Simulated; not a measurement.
# How the atoms of CdPS₃ vibrate

CdPS₃, monoclinic, space group C2/m (No. 12), with a = 6.180 Å, b = 10.705 Å, c = 7.034 Å and β = 106.4°. Drawn is one of the zone-centre modes. The arrows give direction and relative size of each atom's displacement. Modes computed with PBEsol by linear response, at the computed lattice constants.

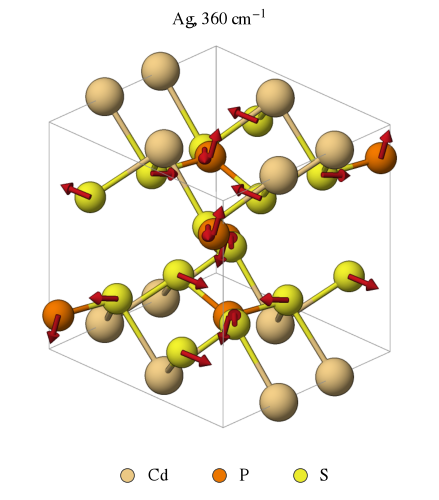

The Ag mode at 360 cm⁻¹: only P and S atoms move.

Its layers are held together partly by dispersion forces, which PBEsol leaves out, so spacings and soft modes between them are uncertain.

Run time: 12 min on 4 threads of Intel Xeon at 2.50GHz (Skylake/Cascade Lake), shared host (DFPT phonons, PBEsol, CdPS3, 10 atoms, k-mesh 6×6×4, cutoff 420 eV).
